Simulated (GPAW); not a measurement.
**How the form of the self-energy moves the gap of CuI (Marshite)**

Aim: compare treatments of exchange, screening and correlation for the gap of CuI (Marshite).

Program: GPAW 26.7.0. Level of theory: PBE and many-body steps on it, plane waves. Results are calculated unless marked as measured.

The database entry behind the starting cell differs from later determinations by our own check (about 0.15 % long (mineral sample)), so it need not match the best structure at ambient conditions.

## Step 1: The starting structure

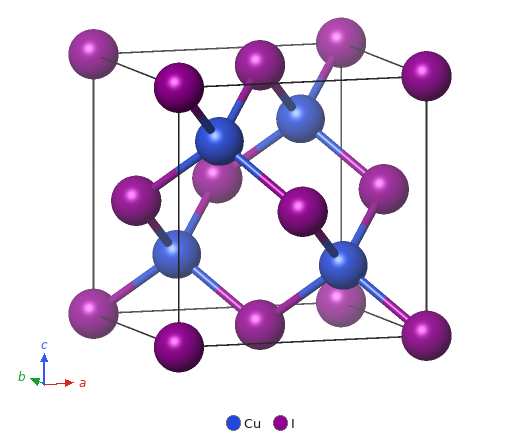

Start, viewed slightly off an axis; copper blue, iodine purple. This picture shows the conventional cell, with its axes. Bonds to atoms that aren't drawn are left out. Some periodic images of atoms are drawn too.

Coordinates:

```xyz
2
Lattice="0.0000 3.0315 3.0315 3.0315 0.0000 3.0315 3.0315 3.0315 0.0000" Properties=species:S:1:pos:R:3 pbc="T T T"
Cu    1.5157    1.5157    1.5157
I     0.0000    0.0000    0.0000
```

The cell and positions come from the Crystallography Open Database and are kept as given unless a step says otherwise. Spin-orbit coupling is left out unless a step names it.

## Step 2: Empty states on the mesh, 4×4×4 mesh, 242 bands

This step: GPAW 26.7.0; DFT, PBE, plane waves, PAW.

The sums over transitions need many empty states on a uniform mesh; this step solves for them.

Contents of run.py:

```python
import json
import numpy as np
from gpaw.mpi import world
from gpaw import GPAW

calc = GPAW('gs.gpw').fixed_density(kpts={'size': (4, 4, 4), 'gamma': True},
    parallel={'domain': 1, 'band': 1},
    txt='nscf.txt')
calc.diagonalize_full_hamiltonian(nbands=242)
calc.write('full.gpw', mode='all')
res = {}
kpts = calc.get_ibz_k_points()
res['kpts'] = kpts
res['eigenvalues'] = [calc.get_eigenvalues(kpt=k) for k in range(len(kpts))]
res['n_electrons'] = calc.get_number_of_electrons()

if world.rank == 0:
    with open('result.json', 'w') as f:
        json.dump(res, f, default=lambda x: x.tolist())
```

Started as:

```
$ mpirun -n 8 gpaw python run.py
```

Numbers of over 12 decimals in the logs are rounded to 6 here.

Log:

```text
Diagonalizing LCAO Hamiltonian
Converting LCAO to pw mode
convergence criteria:
- Maximum integral of absolute [eigenst]ate change: 4e-08 eV^2 / valence electron
maximum number of iterations: 100

SCF iterations
|iter     |     time |      energy | eigst |  dens |
|iter:   1|  |             | +1.03 |       |
|iter:   2|  |             | -0.66 |       |
|iter:   3|  |             | -2.02 |       |
|iter:   4|  |             | -3.48 |       |
|iter:   5|  |             | -4.63 |       |
|iter:   6|  |             | -5.89 |       |
|iter:   7|  |             | -6.92 |       |
|iter:   8|  |             | -7.62c|       |
SCF steps: 8
  __  _  _
 | _ |_)|_||  |
 |__||  | ||/\| - 26.7.0

Input parameters:
  mode=PW(ecut=600.0),
  convergence={'density': 1e-06, 'bands': -3},
  gpts=array([25, 25, 25]),
  kpts=MonkhorstPack(size=(4, 4, 4), gamma=True),
  maxiter=100,
  nbands=16,
  occupations=Occupations(name='fermi-dirac', width=0.001, fixmagmom=False),
  parallel={'domain': 1, 'band': 1},
  xc=XC(name='PBE')
Matrix size: 1837x1837
# Writing to full.gpw (mode='all')
  [... matrices ...]

timing:  # [seconds]
  Total: 4.914  # ━━━━━━━━━━━━━━━━━━━━━━━━━━━━━━━━━━━━━━━━━━━━━━━━━━━━━━━━━━━
```

The job ended after 8.2 s (8 MPI ranks of Intel Xeon Platinum 8488C (Sapphire Rapids), shared host; peak memory 3.1 GiB; 63 s of CPU time).

Numbers from this step:

| Item | Value |
| --- | --- |
| gap | 1.138 eV |
| k of the valence top | 0, 0, 0 |
| k of the conduction bottom | 0, 0, 0 |
| least direct gap | 1.138 eV |
| k points computed | 8 |
| lowest point of the top converged band, above the valence top | 138.5158 eV |

On this mesh the gap is 1.138 eV.

## Step 3: G0W0, Godby-Needs plasmon pole

Now the one-shot GW correction: screening in the RPA, then the self-energy of the levels asked for.

This step: G0W0 with a vertex from the rALDA kernel on PBE, plane waves, PAW.

Contents of run.py:

```python
import json
import numpy as np
from gpaw.mpi import world
from gpaw.response.g0w0 import G0W0

gw = G0W0('full.gpw',
    filename='gw',
    kpts=[0],
    bands=(7, 11),
    ecut=150,
    nbands=232,
    integrate_gamma='WS',
    ppa=True,
    xc='rALDA',
    fxc_mode=None,
    fxc_modes=['GWP', 'GWS', 'GWG'],
    do_GW_too=True)
gw.calculate()
res = {mode: {k: v for k, v in r.items() if k != 'sigma_eskwn'}
       for mode, r in gw.all_results.items()}

if world.rank == 0:
    with open('result.json', 'w') as f:
        json.dump(res, f, default=lambda x: x.tolist())
```

Started as:

```
$ mpirun -n 8 gpaw python run.py
```

Log:

```text
Using integrator: PointIntegrator
FrequencyGridDescriptor(from 0.000+0.000j to 0.000+27.211j eV, 2 points)
Nonperiodic BCs:  [False False False]
Using integrator: PointIntegrator
FrequencyGridDescriptor(from 0.000+0.000j to 0.000+27.211j eV, 2 points)
Nonperiodic BCs:  [False False False]
  ___  _ _ _
 |   || | | |
 | | || | | |
 |__ ||_____|
 |___|

BZ k-points: Symmetries present (total): 24

  [... matrices ...]
64 k-points: 4 x 4 x 4 Monkhorst-Pack grid + [1/8,1/8,1/8]
8 k-points in the irreducible part of the Brillouin zone
       k-points in crystal coordinates                weights
   0:     0.00000000    0.00000000    0.00000000          1/64
   1:     0.25000000    0.25000000    0.00000000          6/64
   2:     0.25000000    0.25000000    0.25000000          8/64
   3:     0.50000000    0.25000000   -0.25000000          6/64
   4:     0.50000000    0.25000000    0.25000000         12/64
   5:     0.50000000    0.50000000    0.00000000          3/64
   6:     0.50000000    0.50000000    0.25000000         24/64
   7:     0.50000000    0.50000000    0.50000000          4/64

Distributing spins, k-points and bands (1 x 1 x 4) over 8 processes
Number of blocks: 1

Quasi particle states:
k-points (IBZ indices): [0]
Band range: (7, 11)
  [... matrices ...]
Computational parameters:
Plane wave cut-off: 150 eV
Number of bands: 232
Coulomb cutoff: None
Broadening: 0.1 eV

fxc modes: GW, GWG, GWP, GWS
Kernel: rALDA
Using Godby-Needs plasmon-pole approximation:
  Fitting energy: i*E0, E0 = 1.000 Hartree
Summing all q:

Calculating screened Coulomb potential
No Coulomb truncation
FrequencyGridDescriptor(from 0.000+0.000j to 0.000+27.211j eV, 2 points)
Removing empty qpoint cache files...

Calculating chi0 body with:
    Ground state adapter containing:
    Number of spins: 1
    Number of kpoints: 64
    Number of irreducible kpoints: 8
    Number of completely occupied states: 9
    Number of partially occupied states: 9
    Occupied states memory: 2.145767 M / cpu

    Linear response parametrization:
    q_c: [0.0, 0.0, 0.0]
    Number of frequency points: 2
    Planewave cutoff: 150.0
    Number of bands: 232
    Number of planewaves: 259
    Broadening (eta): 1e-06
    comm.size: 8
    kncomm.size: 8
    blockcomm.size: 1

    Memory estimate of potentially large arrays:
        chi0_wGG: 2.047150 M / cpu
Integrating chi0 body.

Symmetries of q_c:
    Direct symmetries (Uq -> q): 24
    Indirect symmetries (TUq -> q): 24
In total 48 allowed symmetries.

  [... matrices ...]
8 groups of equivalent kpoints. 87.5% reduction.

Integral kind: response function
Integrating chi0 head and wings.

Symmetries of q_c:
    Direct symmetries (Uq -> q): 24
    Indirect symmetries (TUq -> q): 24
In total 48 allowed symmetries.

  [... matrices ...]
8 groups of equivalent kpoints. 87.5% reduction.

Integral kind: response function wings
Calculating rALDA kernel at 150.0 eV cutoff
q point 0 complete
q point 1 complete
q point 2 complete
q point 3 complete
q point 4 complete
q point 5 complete
q point 6 complete
q point 7 complete

Calculating chi0 body with:
    Ground state adapter containing:
    Number of spins: 1
    Number of kpoints: 64
[... the further q-points ...]

Results:
f:      Occupation numbers
eps:     KS-eigenvalues [eV]
vxc:     KS vxc [eV]
exx:     Exact exchange [eV]
sigma:   Self-energies [eV]
dsigma:  Self-energy derivatives
Z:       Renormalization factors
qp:      QP-energies [eV]

k-point 0 (0): (0.000, 0.000, 0.000)                GWP
band       f     eps     vxc     exx   sigma  dsigma       Z      qp
                                                                  GWP
   7   1.000   4.474 -30.038 -36.126   5.581  -0.373   0.728   4.105
   8   1.000   4.474 -30.038 -36.126   5.581  -0.373   0.728   4.105
   9   0.000   5.612 -12.444  -8.089  -4.076  -0.245   0.803   5.836
  10   0.000   9.359 -11.141  -6.681  -4.368  -0.257   0.796   9.432
                                                                  GWS
   7   1.000   4.474 -30.038 -36.126   5.366  -0.330   0.752   3.932
   8   1.000   4.474 -30.038 -36.126   5.366  -0.330   0.752   3.932
[...]
GWG
[...]
GW
[...]
8   1.000   4.474 -30.038 -36.126   5.369  -0.352   0.740   3.943
   9   0.000   5.612 -12.444  -8.089  -3.914  -0.232   0.812   5.970
  10   0.000   9.359 -11.141  -6.681  -4.183  -0.243   0.805   9.582
```

The job ended after 5 min (8 MPI ranks; peak memory 8.4 GiB).

Numbers from this step:

```
gap with the vertex in the polarisability    : 1.731 eV
gap with the vertex in the self-energy       : 2.521 eV
gap with the vertex in both                  : 2.274 eV
G0W0 gap on the points computed              : 2.027 eV
least direct G0W0 gap on the computed points : 2.027 eV
Z at the valence top                         : 0.7398
Z at the conduction bottom                   : 0.8118
starting gap on the mesh                     : 1.138 eV
k of the valence top                         : 0, 0, 0
k of the conduction bottom                   : 0, 0, 0
```

The gap on the mesh goes from 1.14 eV to 2.03 eV, a correction of +0.89 eV.

## Step 4: G0W0 with rALDA vertex

run.py, as its differences from that of step 3:

```diff
@@ -9,4 +9,4 @@
     bands=(7, 11),
-    ecut=150,
-    nbands=232,
+    ecut=90,
+    nbands=108,
     integrate_gamma='WS',
@@ -14,5 +14,3 @@
     xc='rALDA',
-    fxc_mode=None,
-    fxc_modes=['GWP', 'GWS', 'GWG'],
-    do_GW_too=True)
+    fxc_mode='GWG')
 gw.calculate()
```

Started as:

```
$ mpirun -n 8 gpaw python run.py
```

Log:

```text
Using integrator: PointIntegrator
FrequencyGridDescriptor(from 0.000+0.000j to 0.000+27.211j eV, 2 points)
Nonperiodic BCs:  [False False False]
Using integrator: PointIntegrator
FrequencyGridDescriptor(from 0.000+0.000j to 0.000+27.211j eV, 2 points)
Nonperiodic BCs:  [False False False]
  ___  _ _ _
 |   || | | |
 | | || | | |
 |__ ||_____|
 |___|

BZ k-points: Symmetries present (total): 24

  [... matrices ...]
64 k-points: 4 x 4 x 4 Monkhorst-Pack grid + [1/8,1/8,1/8]
8 k-points in the irreducible part of the Brillouin zone
       k-points in crystal coordinates                weights
   0:     0.00000000    0.00000000    0.00000000          1/64
   1:     0.25000000    0.25000000    0.00000000          6/64
   2:     0.25000000    0.25000000    0.25000000          8/64
[...]
6:     0.50000000    0.50000000    0.25000000         24/64
   7:     0.50000000    0.50000000    0.50000000          4/64

Distributing spins, k-points and bands (1 x 1 x 4) over 8 processes
Number of blocks: 1

Quasi particle states:
k-points (IBZ indices): [0]
Band range: (7, 11)
  [... matrices ...]
Computational parameters:
Plane wave cut-off: 90 eV
Number of bands: 108
Coulomb cutoff: None
Broadening: 0.1 eV

fxc modes: GWG
Kernel: rALDA
Using Godby-Needs plasmon-pole approximation:
  Fitting energy: i*E0, E0 = 1.000 Hartree
Summing all q:

Calculating screened Coulomb potential
No Coulomb truncation
FrequencyGridDescriptor(from 0.000+0.000j to 0.000+27.211j eV, 2 points)
Removing empty qpoint cache files...

Calculating chi0 body with:
    Ground state adapter containing:
    Number of spins: 1
    Number of kpoints: 64
    Number of irreducible kpoints: 8
    Number of completely occupied states: 9
    Number of partially occupied states: 9
    Occupied states memory: 2.145767 M / cpu

    Linear response parametrization:
    q_c: [0.0, 0.0, 0.0]
    Number of frequency points: 2
    Planewave cutoff: 90.0
    Number of bands: 108
    Number of planewaves: 113
    Broadening (eta): 1e-06
    comm.size: 8
    kncomm.size: 8
    blockcomm.size: 1

    Memory estimate of potentially large arrays:
        chi0_wGG: 0.389679 M / cpu
Integrating chi0 body.

Symmetries of q_c:
    Direct symmetries (Uq -> q): 24
    Indirect symmetries (TUq -> q): 24
In total 48 allowed symmetries.

  [... matrices ...]
8 groups of equivalent kpoints. 87.5% reduction.

Integral kind: response function
Integrating chi0 head and wings.

Symmetries of q_c:
    Direct symmetries (Uq -> q): 24
    Indirect symmetries (TUq -> q): 24
In total 48 allowed symmetries.

  [... matrices ...]
8 groups of equivalent kpoints. 87.5% reduction.

Integral kind: response function wings
Calculating rALDA kernel at 90.0 eV cutoff
q point 0 complete
q point 1 complete
q point 2 complete
[...]
q point 6 complete
q point 7 complete

Calculating chi0 body with:
    Ground state adapter containing:
    Number of spins: 1
    Number of kpoints: 64
[... the further q-points ...]

Results:
f:      Occupation numbers
eps:     KS-eigenvalues [eV]
vxc:     KS vxc [eV]
exx:     Exact exchange [eV]
sigma:   Self-energies [eV]
dsigma:  Self-energy derivatives
Z:       Renormalization factors
qp:      QP-energies [eV]

k-point 0 (0): (0.000, 0.000, 0.000)                GWG
band       f     eps     vxc     exx   sigma  dsigma       Z      qp
                                                                  GWG
   7   1.000   4.474 -30.038 -36.126   5.406  -0.338   0.747   3.965
   8   1.000   4.474 -30.038 -36.126   5.406  -0.338   0.747   3.965
   9   0.000   5.612 -12.444  -8.089  -3.366  -0.216   0.822   6.426
  10   0.000   9.359 -11.141  -6.681  -3.574  -0.226   0.816  10.082
```

The job ended after 54 s (8 MPI ranks; peak memory 4.9 GiB).

This step gave:

| Item | Value |
| --- | --- |
| quasiparticle gap on the points computed | 2.460 eV |
| least direct quasiparticle gap on the computed points | 2.460 eV |
| Z at the valence top | 0.7473 |
| Z at the conduction bottom | 0.8223 |
| starting gap on the mesh | 1.138 eV |
| k of the valence top | 0, 0, 0 |
| k of the conduction bottom | 0, 0, 0 |

Against G0W0 in GPAW (4×4×4 mesh, 232 bands, screening to 150 eV, Godby-Needs plasmon pole), the gap moves by +0.433 eV.

## Step 5: Side by side

Times are wall times on 8 MPI ranks of Intel Xeon Platinum 8488C (Sapphire Rapids), shared host, good to a factor of about two.

```tsv
run	mesh	bands	screening cutoff (eV)	DFT gap (eV)	gap on the mesh (eV)	direct (eV)	time
G0W0, Godby-Needs plasmon pole	4×4×4	232	150	1.138	2.027	2.027	5 min
G0W0 with rALDA vertex	4×4×4	108	90	1.138	2.460	2.460	54 s
```

## Step 6: Results

```yaml
g0w0_godby_needs_plasmon_pole: 2.027 eV
g0w0_with_ralda_vertex: 2.460 eV
known_limits: not at the basis limit; d shell near the gap, gap tends to lie low; no spin-orbit coupling
```

What this shows: G0W0 with rALDA vertex: +0.433 eV against G0W0, Godby-Needs plasmon pole, at other bands or cutoff, so not like for like. With the rALDA kernel as a vertex the gap is 1.73 eV (in the polarisability), 2.52 eV (in the self-energy) and 2.27 eV (in both), against 2.03 eV without. Bands and cutoff are finite, so the gap is not at the basis limit. The miss can reach some tenths of an eV and take either sign; the mesh is an error of its own. These stock PAW sets were not made for GW; the filled d or f shell of I lies in the frozen core, which bears on start and correction. In the G0W0 runs levels were corrected at 1 k point alone, so a gap called «on the mesh» is the least over those, and an edge elsewhere would be missed. A d shell, filled or nearly so, lies near the gap. One-shot GW converges very slowly in bands there, not always from below, and on a semilocal start the gap tends to come out low; starts rich in exact exchange can overshoot instead. The many-body steps are scalar-relativistic: spin-orbit coupling is not in them.

[Paths, hosts, dates, memory and timing lines, banners, echoed tables and standing remarks are left out of the program output.]

[Logs are printed without paths, hosts, clocks, repeated set-up lines and the standing remarks that a program may print on its own settings, such as how far it seeks lower states.]

[Runs of the session that timed out or met a known fault of the program may be left out.]

[Hosts, paths, dates, database ids (printed as entryN), source tags and the programs' standing remarks are cut or masked in the printed files.]
